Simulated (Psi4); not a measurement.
**C2H3N (SMILES CC#N): CCSD/def2-TZVP**

Aim: the vertical ionisation energy of C2H3N at CCSD/def2-TZVP, from 2 runs. 

Program for the calculation: Psi4 1.11.

**What is known from experiment.**

The values are for the free molecule in the gas phase, and each $\pm$ is one standard deviation. The rotational lines were measured on low-pressure vapour in absorption cells [1][2].

For the main isotopologue, the ground-state constant $B_0$ is $9198.899134 \pm 0.000011$ MHz [1] or $9198.899167 \pm 0.000011$ MHz [2]. The two differ by three times the quoted error, which is immaterial for a calculation. The axial constant $A_0$ is 158099 MHz [2].

$B_0$ is averaged over zero-point motion, whereas an optimised geometry gives the equilibrium constant $B_e$. One part of the difference can be read from experiment: exciting the CCN bend $\nu_8$ raises $B$ by $27.530277 \pm 0.000049$ MHz [2]. As this mode is doubly degenerate, its zero-point motion alone lifts $B_0$ by about 28 MHz to first order. The other modes contribute too, so this is not the whole correction.

Isotopic substitution tests the geometry atom by atom. $B_0$ is 9194.349983 MHz for CH$_3$$^{13}$CN, 8933.309412 MHz for $^{13}$CH$_3$CN and 8922.038611 MHz for CH$_3$C$^{15}$N, all to better than 0.0001 MHz [1]. The nitrile carbon lies close to the centre of mass, so replacing it changes $B_0$ by only 4.55 MHz, against 265.59 MHz for the methyl carbon. The asymmetric top CH$_2$DCN has $A_0 = 121074.677 \pm 0.020$, $B_0 = 8759.19794 \pm 0.00023$ and $C_0 = 8608.54255 \pm 0.00024$ MHz, in Watson's S reduction [1].

The $^{14}$N quadrupole coupling $eQq$ along the symmetry axis is $-4.22324 \pm 0.0011$ MHz [1] or $-4.22308 \pm 0.0011$ MHz [2]. The fit in [1] relies on earlier hyperfine data, so the closeness of the two values should not be read as independent confirmation. To compare it with a computed field gradient, a value for the nuclear quadrupole moment must be chosen.

The bend $\nu_8$ lies at $365.024365 \pm 0.000009$ cm$^{-1}$ [2]. Its overtone is split into an $l=0$ level at $716.75042 \pm 0.00013$ cm$^{-1}$ and an $l=2$ level at $739.148225 \pm 0.000056$ cm$^{-1}$ [2]. A harmonic calculation places both at exactly twice the fundamental; the measured levels lie about 13 cm$^{-1}$ below and 9 cm$^{-1}$ above that point, so the splitting of 22.40 cm$^{-1}$ tests only an anharmonic treatment. The CC stretch $\nu_4$ at 920.290 cm$^{-1}$ and the CH$_3$ rock $\nu_7$ at 1041.855 cm$^{-1}$ are quoted from earlier work [2]. These two are anharmonic fundamentals, so computed harmonic frequencies should come out somewhat higher.

Sources

[1] "Rotational spectra of isotopic species of methyl cyanide, CH$_3$CN, in their ground vibrational states up to terahertz frequencies" (2009, arXiv:0910.3111)
[2] "Rotational spectroscopy as a tool to investigate interactions between vibrational polyads in symmetric top molecules: low-lying states $v_8 \le 2$ of methyl cyanide, CH$_3$CN" (2015, arXiv:1502.06867)

This is context; the session makes no direct comparison.

### Step 1. The system as given

C2H3N: 6 atoms, total charge 0, spin state singlet. SMILES: `CC#N`. The coordinates come from a PBE0-D4/def2-TZVP relaxation.

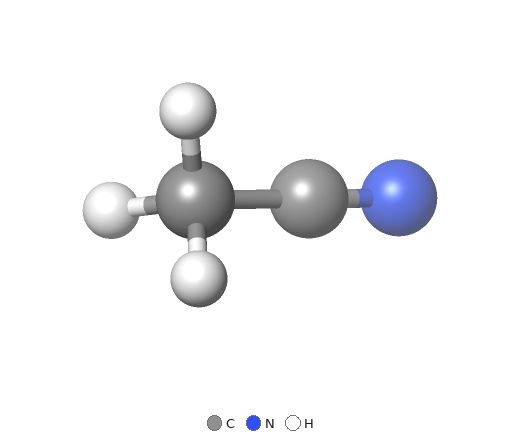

Viewed from a chosen angle; carbon grey, nitrogen blue, hydrogen white.

### Step 2. The energy at CCSD/def2-TZVP

File job.in:

```
memory 2200 mb

molecule system {
  0 1
  C     -0.280940     0.335300    -0.214270
  C      0.554920    -0.662210     0.423280
  N      1.217610    -1.453160     0.928690
  H      0.116120     0.582760    -1.199830
  H     -1.297020    -0.044950    -0.329220
  H     -0.310690     1.242250     0.391350
  symmetry c1
  no_reorient
  no_com
}

set reference rhf
set puream true
set e_convergence 1e-09
set d_convergence 1e-08
set scf_type pk
set num_frozen_docc 3

result, w = energy('ccsd/def2-TZVP', return_wfn=True)
print_variables()
```

Run with:

```bash
$ psi4 job.in job.out -n 1
```

job.out:

```text
[...]
  Running in c1 symmetry.
[...]
  Nuclear repulsion =   58.755196754850189
[...]
  Multiplicity = 1
[...]
  Nalpha       = 11
  Nbeta        = 11
[...]
    Number of basis functions: 111
[...]
   @RHF iter   1:  -131.87241223706130   -8.82884e-01   3.89957e-03 ADIIS/DIIS
[...]
   @RHF iter  10:  -131.97751096923247   -6.86953e-11   9.00089e-09 DIIS
[...]
    Orbital Energies [Eh]
    ---------------------
    Doubly Occupied:
       1A    -15.568161     2A    -11.284111     3A    -11.274746
       4A     -1.223116     5A     -1.043009     6A     -0.700092
       7A     -0.631180     8A     -0.631179     9A     -0.556239
      10A     -0.463371    11A     -0.463370
[...]
  @RHF Final Energy:  -131.97751096923247
   => Energetics <=
    Nuclear Repulsion Energy =             58.7551967548501892
    One-Electron Energy =                -293.7882649654715124
    Two-Electron Energy =                 103.0555572413888399
    Total Energy =                       -131.9775109692324691
[...]
 Multipole Moments:
 ------------------------------------------------------------------------------------
     Multipole            Electronic (a.u.)      Nuclear  (a.u.)        Total (a.u.)
 ------------------------------------------------------------------------------------
 L = 1.  Multiply by 2.5417464519 to convert [e a0] to [Debye]
 Dipole X            :        -17.3499812           16.3944324           -0.9555488
 Dipole Y            :         20.7057264          -19.5653172            1.1404091
 Dipole Z            :        -13.2334845           12.5046768           -0.7288077
 Magnitude           :                                                    1.6567339
[...]
      * MP2 total energy                      = -132.482516092273784
[...]
      * CCSD total energy                     = -132.498542948169273
[...]
```

Run time: 29 s. Hardware: 1 thread of Intel Xeon 6975P-C (Granite Rapids), shared host; peak memory 1.7 GiB.

### Step 3. The doublet cation, same level

File calc.py:

```python
import psi4

psi4.set_memory(2200000000)
psi4.set_num_threads(1)
psi4.set_output_file('psi4.out', False)

molecule = psi4.geometry("""
1 2
C     -0.280940     0.335300    -0.214270
C      0.554920    -0.662210     0.423280
N      1.217610    -1.453160     0.928690
H      0.116120     0.582760    -1.199830
H     -1.297020    -0.044950    -0.329220
H     -0.310690     1.242250     0.391350
symmetry c1
""")

psi4.set_options({
    'basis': 'def2-TZVP',
    'reference': 'uhf',
    'puream': True,
    'e_convergence': 1e-09,
    'd_convergence': 1e-08,
    'scf_type': 'pk',
    'num_frozen_docc': 3,
    'maxiter': 100,
})

result = psi4.energy("ccsd", molecule=molecule)
print(f'ccsd energy: {result:.10f} Eh')
for k, v in sorted(psi4.core.scalar_variables().items()):
    print(f'{k:45s} {v:18.10f}')
```

Run with:

```bash
$ python calc.py
```

psi4.out:

```text
[...]
  Running in c1 symmetry.
[...]
  Nuclear repulsion =   58.755196754850189
[...]
  Multiplicity = 2
[...]
  Nalpha       = 11
  Nbeta        = 10
[...]
    Number of basis functions: 111
[...]
   @UHF iter   1:  -131.47582361231639   -4.86295e-01   2.83555e-03 ADIIS/DIIS
[...]
   @UHF iter  17:  -131.57624045590828   -9.89075e-12   8.87554e-09 DIIS
[...]
   @S^2 Observed:                7.575878925E-01
[...]
    Orbital Energies [Eh]
    ---------------------
    Alpha Occupied:
       1A    -15.959728     2A    -11.674768     3A    -11.529421
       4A     -1.651183     5A     -1.317994     6A     -0.988282
       7A     -0.940333     8A     -0.908711     9A     -0.903287
      10A     -0.832255    11A     -0.804029
    Alpha Virtual:
      12A     -0.144483    13A     -0.113160    14A     -0.079264
      15A      0.005513    16A      0.017372    17A      0.021901
      18A      0.049255    19A      0.097141    20A      0.105866
      21A      0.144865    22A      0.152062    23A      0.171255
      24A      0.256533    25A      0.311127    26A      0.354408
[...]
  @UHF Final Energy:  -131.57624045590828
   => Energetics <=
    Nuclear Repulsion Energy =             58.7551967548501892
    One-Electron Energy =                -286.7686209122238097
    Two-Electron Energy =                  96.4371837014653295
    Total Energy =                       -131.5762404559082768
  UHF NO Occupations:
  HONO-2 :    9  A 1.9988173
  HONO-1 :   10  A 1.9982953
[...]
 Multipole Moments:
 ------------------------------------------------------------------------------------
     Multipole            Electronic (a.u.)      Nuclear  (a.u.)        Total (a.u.)
 ------------------------------------------------------------------------------------
 L = 1.  Multiply by 2.5417464519 to convert [e a0] to [Debye]
 Dipole X            :          2.0392947           -2.6916652           -0.6523705
 Dipole Y            :         -2.4540852            3.2122445            0.7581593
 Dipole Z            :          1.5425586           -2.0530444           -0.5104858
 Magnitude           :                                                    1.1229374
[...]
      * MP2 total energy                      = -132.009745144985573
[...]
      * CCSD total energy                     = -132.043964687637214
```

Standard output:

```text
ccsd energy: -132.0439646876 Eh
CC D1 DIAGNOSTIC                                    0.0000000000
CC D2 DIAGNOSTIC                                    0.0000000000
CC NEW D1 DIAGNOSTIC                                0.0000000000
CC T1 DIAGNOSTIC                                    0.0359304891
CCSD CORRELATION ENERGY                            -0.4677242317
CCSD DOUBLES ENERGY                                -0.4677242317
CCSD ITERATIONS                                    22.0000000000
CCSD OPPOSITE-SPIN CORRELATION ENERGY              -0.3727782100
CCSD SAME-SPIN CORRELATION ENERGY                  -0.0949460218
CCSD SINGLES ENERGY                                 0.0000000000
CCSD TOTAL ENERGY                                -132.0439646876
CURRENT CORRELATION ENERGY                         -0.4677242317
CURRENT ENERGY                                   -132.0439646876
CURRENT REFERENCE ENERGY                         -131.5762404559
DD SOLVATION ENERGY                                 0.0000000000
HF KINETIC ENERGY                                 131.6952931597
HF POTENTIAL ENERGY                              -263.2715336156
HF TOTAL ENERGY                                  -131.5762404559
HF VIRIAL RATIO                                     1.9990959988
MP2 CORRELATION ENERGY                             -0.4335046891
MP2 DOUBLES ENERGY                                 -0.4335046891
MP2 OPPOSITE-SPIN CORRELATION ENERGY               -0.3329179324
MP2 SAME-SPIN CORRELATION ENERGY                   -0.1005867567
MP2 SINGLES ENERGY                                 -0.0000000000
MP2 TOTAL ENERGY                                 -132.0097451450
NUCLEAR REPULSION ENERGY                           58.7551967549
ONE-ELECTRON ENERGY                              -286.7686209122
PCM POLARIZATION ENERGY                             0.0000000000
PE ENERGY                                           0.0000000000
SCF ITERATION ENERGY                             -131.5762404559
SCF ITERATIONS                                     17.0000000000
SCF TOTAL ENERGY                                 -131.5762404559
TWO-ELECTRON ENERGY                                96.4371837015
```

Wall time 95 s (1 thread of Intel Xeon 6975P-C (Granite Rapids), shared host); peak memory 1.8 GiB.

### Step 4. Summary of results

Level: CCSD/def2-TZVP, 3 core orbitals frozen.

| quantity | value |
| --- | --- |
| singlet C2H3N: total energy | -132.49854 Eh |
| singlet C2H3N: HOMO energy (Hartree–Fock orbitals) | -12.61 eV |
| singlet C2H3N: LUMO energy (Hartree–Fock orbitals) | 3.24 eV |
| singlet C2H3N: HOMO–LUMO gap (Hartree–Fock orbitals) | 15.85 eV |
| singlet C2H3N: correlation energy (3 core orbitals frozen) | -521.0 mEh |
| singlet C2H3N: T1 diagnostic | 0.013 |
| doublet cation: total energy | -132.04396 Eh |
| doublet cation: HOMO energy (Hartree–Fock orbitals) (highest over α and β) | -21.35 eV |
| doublet cation: LUMO energy (Hartree–Fock orbitals) (lowest over α and β) | -9.47 eV |
| doublet cation: correlation energy (3 core orbitals frozen) | -467.7 mEh |
| doublet cation: ⟨S²⟩ of the reference determinant | 0.758 |
| doublet cation: T1 diagnostic | 0.036 |
| vertical ionisation energy (to the doublet cation) | 12.370 eV |

What this shows: Removing an electron at fixed nuclei costs 12.37 eV (285 kcal/mol).
